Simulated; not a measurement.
# Band extrema and thermoelectric coefficients of TiO2, part 2 of 4

Aim: where do the bands of TiO2 have their extrema, how heavy are electrons and holes, and what Seebeck coefficient follows?

DFT PBEsol, scalar-relativistic, plane waves, PAW; PAW set soft_1.

So far, gap on the ground-state mesh (eV): step 2 (a first look on a coarse mesh) 2.50.

**3. Relaxing the structure**

Gaps and masses hang on the geometry, which is therefore relaxed at this level first.

Contents of input.yaml:

```yaml
crystal:
  lattice:
    - [9.459, 0.0, 0.0]
    - [0.0, 2.9585, 0.0]
    - [0.0, 0.0, 4.9022]
  atoms:
    - { symbol: Ti, position: [0.1369, 0.25, 0.93537] }
    - { symbol: Ti, position: [0.8631, 0.75, 0.06463] }
    - { symbol: Ti, position: [0.3631, 0.75, 0.43537] }
    - { symbol: Ti, position: [0.6369, 0.25, 0.56463] }
    - { symbol: O, position: [0.2663, 0.25, 0.6365] }
    - { symbol: O, position: [0.7337, 0.75, 0.3635] }
    - { symbol: O, position: [0.2337, 0.75, 0.1365] }
    - { symbol: O, position: [0.7663, 0.25, 0.8635] }
    - { symbol: O, position: [0.9724, 0.25, 0.2084] }
    - { symbol: O, position: [0.0276, 0.75, 0.7916] }
    - { symbol: O, position: [0.5276, 0.75, 0.7084] }
    - { symbol: O, position: [0.4724, 0.25, 0.2916] }
kpoints:
  mp_grid: { grid: [4, 8, 6] }
hamiltonian:
  xc: pbesol
  pseudopotentials: { kind: paw, paw: { folder: soft_1 }, xc_functional: pbe }
scf:
  occupations: { method: gaussian, width: 0.02 }
output:
  forces: true
  stress: true
  eigenvalues: true
  write_density: true
  write_potential: true
  elf: true
  volumetric_format: npy
basis:
  ecutwfc: 600.0
relax:
  adjacent_minimum: "off"
  f_tol: 0.005
  max_steps: 80
  cell: { stress_tol: 0.05 }
```

Launch:

```console
dft run input.yaml --threads 4 --pin off --max-ram 16384MiB --backend cpu --events-out ev --progress --plain --runs-dir out
```

Numbers of over 12 decimals in the logs are rounded to 6 here.

The program printed:

```text
[...]
Crystal: 12 atoms, lattice volume = 137.185 Å³
Basis set: ecut = 600 eV, 4569 PW (Γ), exchange–correlation on 160×48×80 points (8 copies of the dense FFT grid, shifted against one another)
Bands: 60, of which v1, the nominal top of the filled ones, is band 48 counted from 1 (47 counted from 0)
Symmetry: 8 space group operations
[...]
k-points: 60 of 192
[...]
SCF iter   1: F=—  HF=-14399.642210 eV  |F-HF|=—  |Δ(HF+E_count)|=         —  Δρ=5.05e-2  dr2=4.28e0  ethr=3.10e-3  ⟨swp⟩=5.8  Hψ=12683  notcnv=0
[...]
SCF iter   9: F=-14398.818707 eV  HF=-14398.818707 eV  |F-HF|=2.74e-8  |Δ(HF+E_count)|=   3.03e-7  Δρ=4.28e-6  dr2=4.00e-8  ethr=1.04e-10  ⟨swp⟩=15.1  Hψ=24976  notcnv=0
SCF 1 converged in 9 iterations: F = -14398.818707 eV  dr2 = 4.00e-8
[...]
relax step   1: F+E_penalty+E_count = -14398.81870668 eV  Δ(F+E_penalty+E_count) = +0.000e0 eV  max|allowed force component| = 5.575e-1 eV/Å  Δτ_max = 0.0000 Å  P = -4.545 GPa  Ω = 137.185 Å³  (9 SCF iters, dr2 threshold 1.00e-7 eV, accepted)
Crystal: 12 atoms, lattice volume = 135.940 Å³
Basis set: ecut = 600 eV, 4533 PW (Γ), exchange–correlation on 160×48×80 points (8 copies of the dense FFT grid, shifted against one another)
[...]
iter 1 solved again at ethr=9.95e-6 eV; its pass at ethr=3.10e-3 eV (dr2=9.55e-3 eV) is discarded
[...]
SCF iter   7: F=-14398.871418 eV  HF=-14398.871418 eV  |F-HF|=1.19e-7  |Δ(HF+E_count)|=   3.16e-7  Δρ=1.56e-5  dr2=3.68e-7  ethr=1.25e-9  ⟨swp⟩=7.1  Hψ=24298  notcnv=0
SCF 2 converged in 7 iterations: F = -14398.871418 eV  dr2 = 3.68e-7
[...]
relax step   2: F+E_penalty+E_count = -14398.87141840 eV  Δ(F+E_penalty+E_count) = -5.271e-2 eV  max|allowed force component| = 1.806e-1 eV/Å  Δτ_max = 0.0177 Å  P = -1.507 GPa  Ω = 135.940 Å³  energy of the carried Pulay correction = +1.423e-4 eV  (7 SCF iters, dr2 threshold 1.20e-6 eV, accepted)
Crystal: 12 atoms, lattice volume = 135.320 Å³
Basis set: ecut = 600 eV, 4517 PW (Γ), exchange–correlation on 160×48×80 points (8 copies of the dense FFT grid, shifted against one another)
[...]
SCF iter   7: F=-14398.880630 eV  HF=-14398.880630 eV  |F-HF|=1.55e-7  |Δ(HF+E_count)|=   2.14e-6  Δρ=9.11e-6  dr2=1.72e-7  ethr=1.25e-9  ⟨swp⟩=10.3  Hψ=25370  notcnv=0
SCF 3 converged in 7 iterations: F = -14398.880630 eV  dr2 = 1.72e-7
relax step   3: F+E_penalty+E_count = -14398.88062996 eV  Δ(F+E_penalty+E_count) = -9.212e-3 eV  max|allowed force component| = 8.365e-2 eV/Å  Δτ_max = 0.0094 Å  P = +0.308 GPa  Ω = 135.320 Å³  energy of the carried Pulay correction = +2.137e-4 eV  (7 SCF iters, dr2 threshold 1.20e-6 eV, accepted)
[... from here on, the SCF cycles and remarks between the steps are left out ...]
relax step   4: F+E_penalty+E_count = -14398.88204753 eV  Δ(F+E_penalty+E_count) = -1.418e-3 eV  max|allowed force component| = 7.892e-2 eV/Å  Δτ_max = 0.0042 Å  P = +0.178 GPa  Ω = 135.537 Å³  energy of the carried Pulay correction = +1.886e-4 eV  (5 SCF iters, dr2 threshold 5.83e-7 eV, accepted)
relax step   5: F+E_penalty+E_count = -14398.88478431 eV  Δ(F+E_penalty+E_count) = -2.737e-3 eV  max|allowed force component| = 5.379e-2 eV/Å  Δτ_max = 0.0107 Å  P = -0.058 GPa  Ω = 135.998 Å³  energy of the carried Pulay correction = +1.357e-4 eV  (7 SCF iters, dr2 threshold 3.89e-7 eV, accepted)
relax step   6: F+E_penalty+E_count = -14398.88717091 eV  Δ(F+E_penalty+E_count) = -2.387e-3 eV  max|allowed force component| = 8.041e-2 eV/Å  Δτ_max = 0.0424 Å  P = -0.227 GPa  Ω = 135.886 Å³  energy of the carried Pulay correction = +1.485e-4 eV  (8 SCF iters, dr2 threshold 1.81e-7 eV, accepted)
relax step   7: F+E_penalty+E_count = -14398.88833999 eV  Δ(F+E_penalty+E_count) = -1.169e-3 eV  max|allowed force component| = 2.647e-2 eV/Å  Δτ_max = 0.0068 Å  P = +0.072 GPa  Ω = 135.613 Å³  energy of the carried Pulay correction = +1.798e-4 eV  (6 SCF iters, dr2 threshold 4.16e-7 eV, accepted)
relax step   8: F+E_penalty+E_count = -14398.88850762 eV  Δ(F+E_penalty+E_count) = -1.676e-4 eV  max|allowed force component| = 6.504e-3 eV/Å  Δτ_max = 0.0062 Å  P = -0.019 GPa  Ω = 135.583 Å³  energy of the carried Pulay correction = +1.833e-4 eV  (6 SCF iters, dr2 threshold 4.38e-8 eV, accepted)
relax step   9: F+E_penalty+E_count = -14398.88855090 eV  Δ(F+E_penalty+E_count) = -4.328e-5 eV  max|allowed force component| = 3.976e-3 eV/Å  Δτ_max = 0.0032 Å  P = -0.008 GPa  Ω = 135.584 Å³  energy of the carried Pulay correction = +1.833e-4 eV  (6 SCF iters, dr2 threshold 8.73e-9 eV, accepted)
relax step  10: F+E_penalty+E_count = -14398.88860977 eV  Δ(F+E_penalty+E_count) = -5.887e-5 eV  max|allowed force component| = 7.459e-3 eV/Å  Δτ_max = 0.0126 Å  P = -0.058 GPa  Ω = 135.518 Å³  energy of the carried Pulay correction = +1.908e-4 eV  (9 SCF iters, accepted)
relax step  11: F+E_penalty+E_count = -14398.88862238 eV  Δ(F+E_penalty+E_count) = -1.261e-5 eV  max|allowed force component| = 5.501e-3 eV/Å  Δτ_max = 0.0009 Å  P = +0.052 GPa  Ω = 135.448 Å³  energy of the carried Pulay correction = +1.989e-4 eV  (6 SCF iters, dr2 threshold 1.92e-8 eV, accepted)
relax step  12: F+E_penalty+E_count = -14398.88862581 eV  Δ(F+E_penalty+E_count) = -3.430e-6 eV  max|allowed force component| = 2.147e-4 eV/Å  Δτ_max = 0.0008 Å  P = -0.000 GPa  Ω = 135.483 Å³  energy of the carried Pulay correction = +1.948e-4 eV  (6 SCF iters, dr2 threshold 1.19e-8 eV, accepted)
[...]
SCF iter   6: F=-14398.888423 eV  HF=-14398.888423 eV  |F-HF|=1.82e-12  |Δ(HF+E_count)|=  8.37e-11  Δρ=8.72e-8  dr2=4.44e-12  ethr=1.00e-12  ⟨swp⟩=6.0  Hψ=15589  notcnv=0
SCF 13 converged in 6 iterations: F = -14398.888423 eV  dr2 = 4.44e-12
relax step  13: F+E_penalty+E_count = -14398.88842280 eV  Δ(F+E_penalty+E_count) = +2.030e-4 eV  max|allowed force component| = 2.046e-4 eV/Å  Δτ_max = 0.0000 Å  P = -0.000 GPa  Ω = 135.483 Å³  stress off target by 1.26e-3 GPa  SCF on the basis re-selected at this cell (its energy is not comparable with the rows above)  (6 SCF iters)
basis re-selected at this cell: Δ(F+E_penalty+E_count) = +2.030e-4 eV, ΔP = -0.000 GPa vs the last step (what re-selecting the basis moved, of the pressure what is left beyond the Pulay correction that the steps carried, after the strain that the cell walked since its last selection, with what the two solves' SCF thresholds leave and, on support functions, any second-order correction that the steps lacked; it is no m [...]
SCF converged after 6 iterations
Free energy (F): -14398.888423 eV
[...]
Internal energy: -14398.888423 eV  (E = F + TS)
E sigma→0 (E₀):  -14398.888423 eV
Fermi energy:    8.459241 eV
[...]
--- Forces (eV/Å), atoms counted from 1 ---
  atom   1  Ti     0.00001087    -0.00000000     0.00007986
  atom   2  Ti    -0.00001087     0.00000000    -0.00007986
  atom   3  Ti    -0.00001087     0.00000000     0.00007986
  atom   4  Ti     0.00001087     0.00000000    -0.00007986
  atom   5  O      0.00020463     0.00000000    -0.00010066
  atom   6  O     -0.00020463    -0.00000000     0.00010066
  atom   7  O     -0.00020463     0.00000000    -0.00010066
  atom   8  O      0.00020463    -0.00000000     0.00010066
  atom   9  O     -0.00019333    -0.00000000    -0.00010001
  atom  10  O      0.00019333     0.00000000     0.00010001
  atom  11  O      0.00019333    -0.00000000    -0.00010001
  atom  12  O     -0.00019333     0.00000000     0.00010001
  max |Σ_I F_I| component: 1.36e-20 eV/Å
--- Stress (GPa, compression-positive) ---
       -0.001110       0.000000      -0.000000
        0.000000       0.001104       0.000000
       -0.000000       0.000000      -0.001258
  P = ⅓ Tr σ = -0.0004 GPa (-0.004 kbar)
--- Band table (eV; the first three rows and the last of 60) ---
  k-point 0: bands = [... 44 lower, 6.5734, 6.9827, 7.0851, 7.1733, 9.8915, 10.0011, 10.1928, 10.3402, ... 8 higher]
  k-point 1: bands = [... 44 lower, 6.5500, 6.8238, 6.9412, 7.0355, 9.9390, 10.0541, 10.2225, 10.3856, ... 8 higher]
  k-point 2: bands = [... 44 lower, 6.3484, 6.4925, 6.6670, 6.7993, 10.0469, 10.2001, 10.2610, 10.2753, ... 8 higher]
  k-point 59: bands = [... 44 lower, 6.4273, 6.4273, 6.4273, 6.4273, 10.2623, 10.2623, 10.2623, 10.2623, ... 8 higher]
--- Relaxed structure (12 steps of the walk, 12 accepted, 1 SCFs on fresh bases) ---
  F+E_penalty+E_count = -14398.88842280 eV   max|allowed force component| = 2.046e-4 eV/Å   (the final SCF, on the basis selected at the relaxed cell)
  cell:  # Å, volume = 135.4833 Å³
    - [9.388742, 0, 0]
    - [0, 2.945459, 0]
    - [0, 0, 4.899203]
  atoms:
    - { symbol: Ti, position: [0.136835, 0.250000, 0.922866] }
    - { symbol: Ti, position: [0.863165, 0.750000, 0.077134] }
    - { symbol: Ti, position: [0.363165, 0.750000, 0.422866] }
    - { symbol: Ti, position: [0.636835, 0.250000, 0.577134] }
    - { symbol: O, position: [0.266204, 0.250000, 0.631032] }
    - { symbol: O, position: [0.733796, 0.750000, 0.368968] }
    - { symbol: O, position: [0.233796, 0.750000, 0.131032] }
    - { symbol: O, position: [0.766204, 0.250000, 0.868968] }
    - { symbol: O, position: [0.972092, 0.250000, 0.205492] }
    - { symbol: O, position: [0.027908, 0.750000, 0.794508] }
    - { symbol: O, position: [0.527908, 0.750000, 0.705492] }
    - { symbol: O, position: [0.472092, 0.250000, 0.294508] }
```

Elapsed: 3.5 min, on 4 threads of Arm Neoverse V2, shared host; peak memory 1 GiB.

The steps of the relaxation:

```csv
step,energy less that of the first step (eV),largest force component (eV/Å),pressure (GPa),volume (Å³)
1,0.0000,0.5575,-4.55,137.19
2,-0.0527,0.1806,-1.51,135.94
3,-0.0619,0.0837,0.31,135.32
4,-0.0633,0.0789,0.18,135.54
5,-0.0661,0.0538,-0.06,136.00
6,-0.0685,0.0804,-0.23,135.89
7,-0.0696,0.0265,0.07,135.61
8,-0.0698,0.0065,-0.02,135.58
9,-0.0698,0.0040,-0.01,135.58
10,-0.0699,0.0075,-0.06,135.52
11,-0.0699,0.0055,0.05,135.45
12,-0.0699,0.0002,0.00,135.48
13*,-0.0697,0.0002,0.00,135.48
```

Relaxation steps marked * repeat the geometry before them on a plane-wave basis chosen anew for their cell, so energy and pressure can jump there.

The run keeps the 8 symmetry operations that it works with, so distortions that break them were not tested.

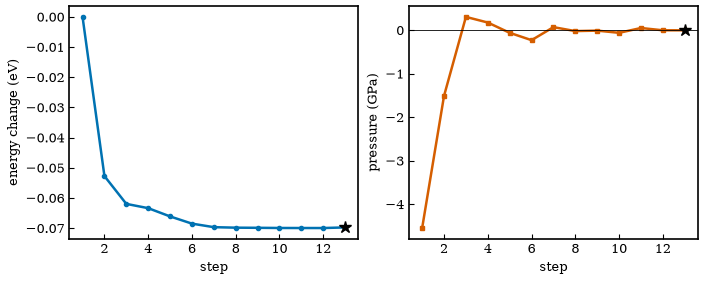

Energy and pressure along the relaxation. Stars mark steps on a basis chosen anew.

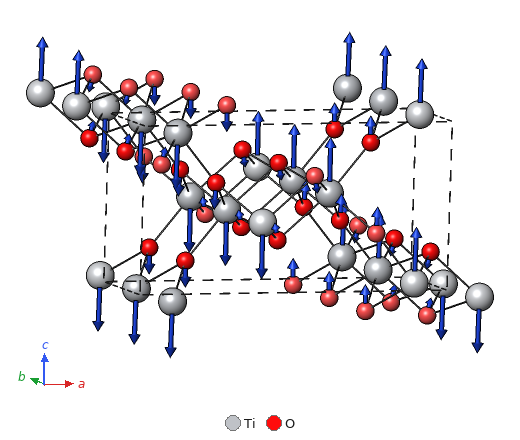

Displacements in the relaxation, exaggerated, measured against the changing cell; the longest in the cell stands for 0.06 Å. 1×2×1 cells are drawn. Some periodic images of atoms are drawn too.

```csv
"conventional cell, symmetrised",before,after,change
a (Å),9.459,9.389,-0.7 %
b (Å),2.958,2.945,-0.4 %
c (Å),4.902,4.899,-0.1 %
volume (Å³/atom),11.43,11.29,-1.2 %
```

The atoms that moved most (Å, as changes of fractional coordinates times the final cell):

```csv
atom,dx,dy,dz,length
Ti4,-0.001,0.000,0.061,0.061
Ti3,0.001,0.000,-0.061,0.061
Ti2,0.001,0.000,0.061,0.061
Ti1,-0.001,0.000,-0.061,0.061
O7,0.001,0.000,-0.027,0.027
O6,0.001,0.000,0.027,0.027
O5,-0.001,0.000,-0.027,0.027
O8,-0.001,0.000,0.027,0.027
```

Numbers from this step:

```
free energy                         : -14398.8884 eV
pressure                            : -4.22e-4 GPa
energy per atom                     : -1199.9074 eV
volume per atom                     : 11.29 Å³/atom
CBM k                               : 0, 0.25, 0
gap on the ground-state mesh        : 2.572 eV
direct gap on the ground-state mesh : 2.718 eV
```

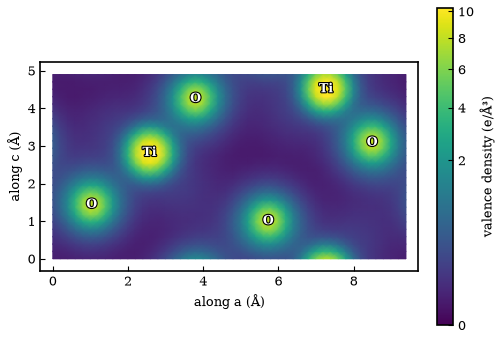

Valence density in the ac plane at fractional y = 0.250, with atoms of Ti and O within 0.2 Å of it. It is the smooth field of the valence electrons, not physical close to the nuclei. The map starts off the cell's origin, so that atoms lie inside it. The colour scale is stretched toward low values.

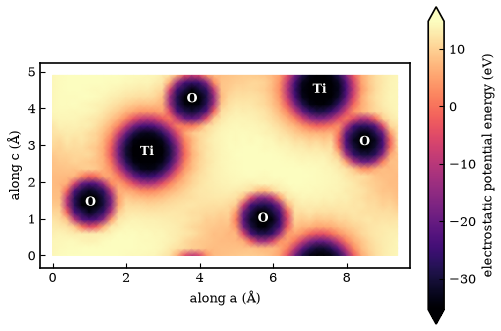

Electrostatic potential energy in the ac plane at fractional y = 0.250, with atoms of Ti and O within 0.2 Å of it. With pseudopotentials it is smooth inside the atoms' cores, unlike the true potential. The map starts off the cell's origin, so that atoms lie inside it.

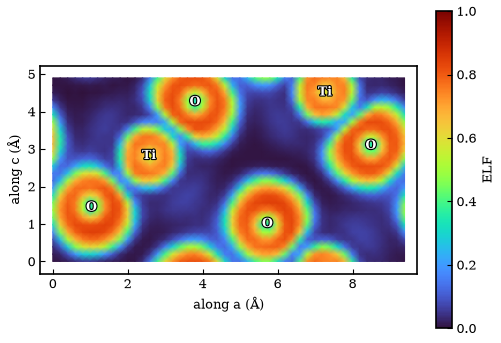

ELF in the ac plane at fractional y = 0.250, with atoms of Ti and O within 0.2 Å of it. It is the smooth field of the valence electrons, not physical close to the nuclei. The map starts off the cell's origin, so that atoms lie inside it.

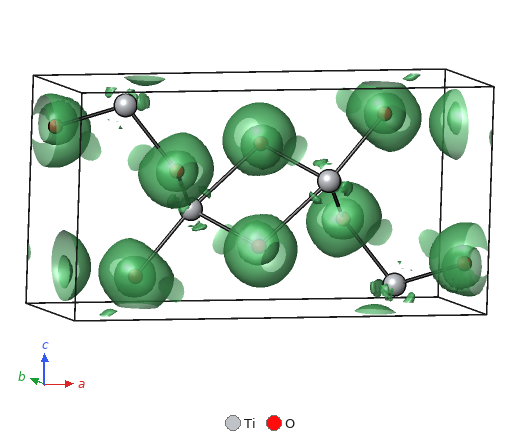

Surface of ELF = 0.77.

The relaxation ends with a largest force component of 2.0e-4 eV/Å and a pressure of 0.00 GPa.

**4. Tight relaxation**

The runs that follow take small differences, which need a base closer to rest than an ordinary relaxation gives.

Contents of input.yaml:

```yaml
crystal:
  lattice:
    - [9.3887422199, 0.0, 0.0]
    - [0.0, 2.9454593365, 0.0]
    - [0.0, 0.0, 4.8992027628]
  atoms:
    - { symbol: Ti, position: [0.1368354903, 0.25, 0.9228663358] }
    - { symbol: Ti, position: [0.8631645097, 0.75, 0.0771336642] }
    - { symbol: Ti, position: [0.3631645097, 0.75, 0.4228663358] }
    - { symbol: Ti, position: [0.6368354903, 0.25, 0.5771336642] }
    - { symbol: O, position: [0.2662035836, 0.25, 0.6310322709] }
    - { symbol: O, position: [0.7337964164, 0.75, 0.3689677291] }
    - { symbol: O, position: [0.2337964164, 0.75, 0.1310322709] }
    - { symbol: O, position: [0.7662035836, 0.25, 0.8689677291] }
    - { symbol: O, position: [0.9720921057, 0.25, 0.2054918388] }
    - { symbol: O, position: [0.0279078943, 0.75, 0.7945081612] }
    - { symbol: O, position: [0.5279078943, 0.75, 0.7054918388] }
    - { symbol: O, position: [0.4720921057, 0.25, 0.2945081612] }
kpoints:
  mp_grid: { grid: [4, 8, 6] }
hamiltonian:
  xc: pbesol
  pseudopotentials: { kind: paw, paw: { folder: soft_1 }, xc_functional: pbe }
scf:
  occupations: { method: fixed }
output:
  forces: true
  stress: true
  eigenvalues: true
basis:
  ecutwfc: 600.0
relax:
  adjacent_minimum: "off"
  f_tol: 0.001
  max_steps: 60
  cell: { stress_tol: 0.01 }
```

The program printed:

```text
[...]
Crystal: 12 atoms, lattice volume = 135.483 Å³
Basis set: ecut = 600 eV, 4533 PW (Γ), exchange–correlation on 160×48×80 points (8 copies of the dense FFT grid, shifted against one another)
Bands: 60, of which v1, the nominal top of the filled ones, is band 48 counted from 1 (47 counted from 0)
Symmetry: 8 space group operations
[...]
k-points: 60 of 192
[...]
- { symbol: O, position: [0.733796, 0.75, 0.3689677291] }
    - { symbol: O, position: [0.233796, 0.75, 0.1310322709] }
    - { symbol: O, position: [0.766204, 0.250000, 0.868968] }
    - { symbol: O, position: [0.9720921057, 0.250000, 0.2054918388] }
    - { symbol: O, position: [0.027908, 0.75, 0.7945081612] }
    - { symbol: O, position: [0.5279078943, 0.75, 0.7054918388] }
    - { symbol: O, position: [0.4720921057, 0.250000, 0.2945081612] }
[key lines of the parts left out:]
SCF converged after 9 iterations
Free energy (F): -14398.888423 eV
Fermi energy:    7.173340 eV
P = ⅓ Tr σ = -0.0004 GPa (-0.004 kbar)
```

The job ended after 35 s (4 threads; peak memory 1 GiB; 2.3 min of CPU time).

Little changed from the start: no atom moved by 0.005 Å and no cell edge by 0.1 %.

Numbers from this step:

* pressure: -4.21e-4 GPa

(Part 2 of 4 ends here.)

[Launcher and loader lines and one remark on files are left out of these logs.]

[Logs are printed without paths, hosts, clocks, repeated set-up lines and the standing remarks that a program may print on its own settings, such as how far it seeks lower states.]

[Hosts, paths, dates, database ids (printed as entryN), source tags and the programs' standing remarks are cut or masked in the printed files.]
